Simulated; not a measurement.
## Geometry relaxation of CHF$_{3}$

CHF$_{3}$, computed with RKS PBE0-D4/def2-TZVP.

Figures and captions count atoms from 1; the log counts them from 0 in places.

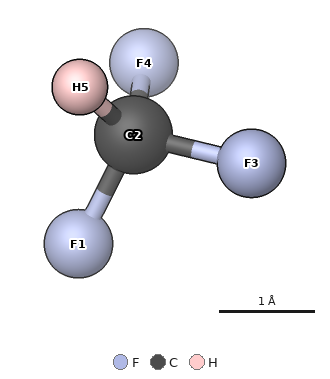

**Figure 1.** The starting structure (ball-and-stick view, seen at a tilt; atoms are numbered from 1 in the order of the input).

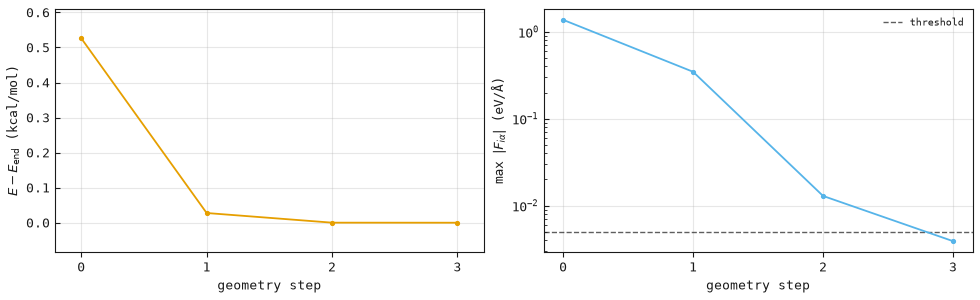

**Figure 2.** Progress of the relaxation, step by step (the first geometry is step 0 here and step 1 in the log).

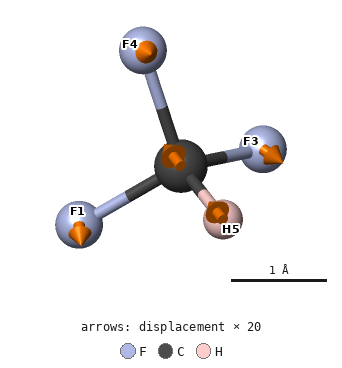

**Figure 3.** The starting structure with the displacements as orange arrows, magnified 20 times (ball-and-stick view, seen at a tilt). The two geometries are laid on each other by the best rigid fit. The atom that moves furthest after the best rigid fit is C2 (0.022 Å). By element the largest moves are C 0.022 Å, H 0.018 Å, F 0.015 Å. Distances before and after: C2–F3 1.338 → 1.331 Å. After 3 geometry steps the energy has fallen by 0.53 kcal/mol. The largest force component goes from 1.4 to 0.0039 eV/Å. (Atoms are counted from 1 in the order of the input.)

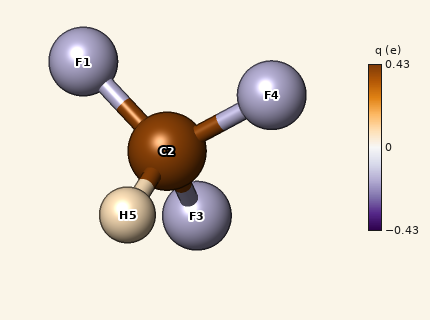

**Figure 4.** Mulliken charges, as the colour of each atom (ball-and-stick view, seen at a tilt; atoms are numbered from 1 in the order of the input; Mulliken charges depend strongly on the basis). By element: F −0.16, C +0.41 and H +0.08 e.

The input that produced these results follows, with the program's output.

## The input
```yaml
crystal:
  periodic: [false, false, false]
  atoms:
    - {symbol: F, position_ang: [1.060461, 0.630601, 0.192377]}
    - {symbol: C, position_ang: [0.016663, -0.096774, 0.606595]}
    - {symbol: F, position_ang: [-1.088481, 0.565470, 0.246721]}
    - {symbol: F, position_ang: [0.033676, -1.237039, -0.094835]}
    - {symbol: H, position_ang: [0.049478, -0.280273, 1.679715]}
basis:
  gaussian: {orbitals: def2-TZVP}
hamiltonian: {xc: pbe0, dispersion: d4}
relax: {f_tol: 0.005, max_steps: 200}
```

Launch command:
```bash
dft run in.yaml --threads 4 --pin off --events-out ev --progress --plain --max-ram 9574MiB
```

## Log
```
Functional definition: PBE0
  name "PBE0"
  cite "Adamo & Barone, J. Chem. Phys. 110, 6158 (1999) doi:10.1063/1.478522"
  cite "Perdew, Burke & Ernzerhof, Phys. Rev. Lett. 77, 3865 (1996) doi:10.1103/PhysRevLett.77.3865"
  parent pbe
  parameter a = 0.25
  parameter kappa = 0.804
  parameter beta = 0.06672455060314922
  exchange = (1 - a)*pbe_x(kappa = kappa, mu = beta*pi^2/3) + a*exact_x
  correlation = pbe_c(beta = beta)
692 factors; their error is unknown
mean field evaluation 1: about -9197.6314 eV, gradient 3.6e1 eV
mean field evaluation 2: about -9196.4570 eV, gradient 4.7e1 eV
mean field evaluation 4: about -9199.1868 eV, gradient 8.4e-1 eV
mean field evaluation 8: about -9199.2157 eV, gradient 3.4e-1 eV
mean field evaluation 16: about -9199.2158 eV, gradient 2.5e-5 eV
mean field -9199.21576607 eV, -338.0649439508 hartree, gradient 2.5e-5 eV, S^2 0.000000; 0 other end points of the search recorded, 0 dependent functions left out
the calculation of the forces begins
reference -9199.21578051 eV, -338.0649444812 hartree; 17, 17 occupied and 113, 113 virtual orbitals, 692 factors
relax step   1: F+E_penalty+E_count = -9199.25406477 eV  Δ(F+E_penalty+E_count) = +0.000e0 eV  max|allowed force component| = 1.377e0 eV/Å  Δτ_max = 0.0000 Å  (25 SCF iters, accepted)
these checks for a lower state are left out or cut short: starts, cluster_reference, orbital_swaps, neighbouring_geometries, increment
692 factors; their error is unknown
mean field -9199.23741012 eV, -338.0657393548 hartree, gradient 1.7e-5 eV, S^2 0.000000; 0 other end points of the search recorded, 0 dependent functions left out
the calculation of the forces begins
reference -9199.23742459 eV, -338.0657398865 hartree; 17, 17 occupied and 113, 113 virtual orbitals, 692 factors
relax step   2: F+E_penalty+E_count = -9199.27568439 eV  Δ(F+E_penalty+E_count) = -2.162e-2 eV  max|allowed force component| = 3.473e-1 eV/Å  Δτ_max = 0.0173 Å  (28 SCF iters, accepted)
these checks for a lower state are left out or cut short: starts, cluster_reference, orbital_swaps, neighbouring_geometries, increment
692 factors; their error is unknown
mean field -9199.23860376 eV, -338.0657832202 hartree, gradient 1.7e-5 eV, S^2 0.000000; 0 other end points of the search recorded, 0 dependent functions left out
the calculation of the forces begins
reference -9199.23861824 eV, -338.0657837526 hartree; 17, 17 occupied and 113, 113 virtual orbitals, 692 factors
relax step   3: F+E_penalty+E_count = -9199.27687866 eV  Δ(F+E_penalty+E_count) = -1.194e-3 eV  max|allowed force component| = 1.293e-2 eV/Å  Δτ_max = 0.0043 Å  (31 SCF iters, accepted)
these checks for a lower state are left out or cut short: starts, cluster_reference, orbital_swaps, neighbouring_geometries, increment
692 factors; their error is unknown
mean field evaluation 32: about -9199.2099 eV, gradient 3.3e-1 eV
mean field -9199.23860884 eV, -338.0657834070 hartree, gradient 1.7e-5 eV, S^2 0.000000; 0 other end points of the search recorded, 0 dependent functions left out
the calculation of the forces begins
reference -9199.23862333 eV, -338.0657839394 hartree; 17, 17 occupied and 113, 113 virtual orbitals, 692 factors
relax step   4: F+E_penalty+E_count = -9199.27688459 eV  Δ(F+E_penalty+E_count) = -5.927e-6 eV  max|allowed force component| = 3.901e-3 eV/Å  Δτ_max = 0.0003 Å  (31 SCF iters, accepted)
692 factors; their error is unknown
mean field -9199.23860884 eV, -338.0657834070 hartree, gradient 1.7e-5 eV, S^2 0.000000; 1 other end points of the search recorded, 0 dependent functions left out
the calculation of the forces begins
reference -9199.23862333 eV, -338.0657839394 hartree; 17, 17 occupied and 113, 113 virtual orbitals, 692 factors
Total energy: -9199.27689908 eV, -338.0671905472 hartree
Atom 0 at     1.066095     0.631782     0.205853 Å, force     0.000653     0.000414    -0.000126 eV/Å
Atom 1 at     0.016159    -0.093682     0.585250 Å, force    -0.000100     0.000562    -0.003378 eV/Å
Atom 2 at    -1.093564     0.566320     0.260423 Å, force    -0.000684     0.000377    -0.000088 eV/Å
Atom 3 at     0.034184    -1.245267    -0.082681 Å, force     0.000016    -0.000703    -0.000308 eV/Å
Atom 4 at     0.048923    -0.277168     1.661728 Å, force     0.000115    -0.000650     0.003901 eV/Å
Dipole moment:     0.009704    -0.054352     0.318871 e Å
```

## Trajectory as extended XYZ (Å, eV, eV/Å), 4 frames, from step=1 to step=4
```
5
Properties=species:S:1:pos:R:3:forces:R:3 step=1 energy=-9199.25406
F     1.0605    0.6306    0.1924   -0.0374  -0.0992   0.4353
C     0.0167   -0.0968    0.6066   -0.0327   0.1999  -1.3767
F    -1.0885    0.5655    0.2467    0.0588  -0.0937   0.4304
F     0.0337   -1.2370   -0.0948    0.0103  -0.0004   0.4597
H     0.0495   -0.2803    1.6797    0.0010  -0.0066   0.0514
5
Properties=species:S:1:pos:R:3:forces:R:3 step=2 energy=-9199.27568
F     1.0666    0.6325    0.2036   -0.0858  -0.0695   0.0962
C     0.0162   -0.0941    0.5895   -0.0049   0.0381  -0.3473
F    -1.0942    0.5670    0.2582    0.0903  -0.0620   0.0905
F     0.0341   -1.2457   -0.0852   -0.0002   0.0975   0.1273
H     0.0490   -0.2777    1.6645    0.0006  -0.0042   0.0333
5
Properties=species:S:1:pos:R:3:forces:R:3 step=3 energy=-9199.27688
F     1.0663    0.6319    0.2060   -0.0074  -0.0037  -0.0008
C     0.0161   -0.0935    0.5852    0.0017  -0.0058  -0.0126
F    -1.0937    0.5664    0.2605    0.0060  -0.0026  -0.0015
F     0.0342   -1.2456   -0.0826   -0.0005   0.0129   0.0031
H     0.0489   -0.2772    1.6614    0.0001  -0.0009   0.0119
5
Properties=species:S:1:pos:R:3:forces:R:3 step=4 energy=-9199.27688
F     1.0661    0.6318    0.2059    0.0007   0.0004  -0.0001
C     0.0162   -0.0937    0.5853   -0.0001   0.0006  -0.0034
F    -1.0936    0.5663    0.2604   -0.0007   0.0004  -0.0001
F     0.0342   -1.2453   -0.0827    0.0000  -0.0007  -0.0003
H     0.0489   -0.2772    1.6617    0.0001  -0.0006   0.0039
```

## Key numbers

```csv
quantity,value
outcome,converged
total energy,−9199.2769 eV
mean-field energy,−9199.2386 eV
dispersion energy,−0.0383 eV
SCF solution under orbital rotations,stable
largest force (length of the vector) at the end,0.004 eV/Å
dipole moment,1.55 D
hardware,"4 threads of Arm Neoverse V2, 23 GiB of memory available, shared host"
wall time,3.6 s (CPU time 13 s)
peak memory,0.43 GiB
```
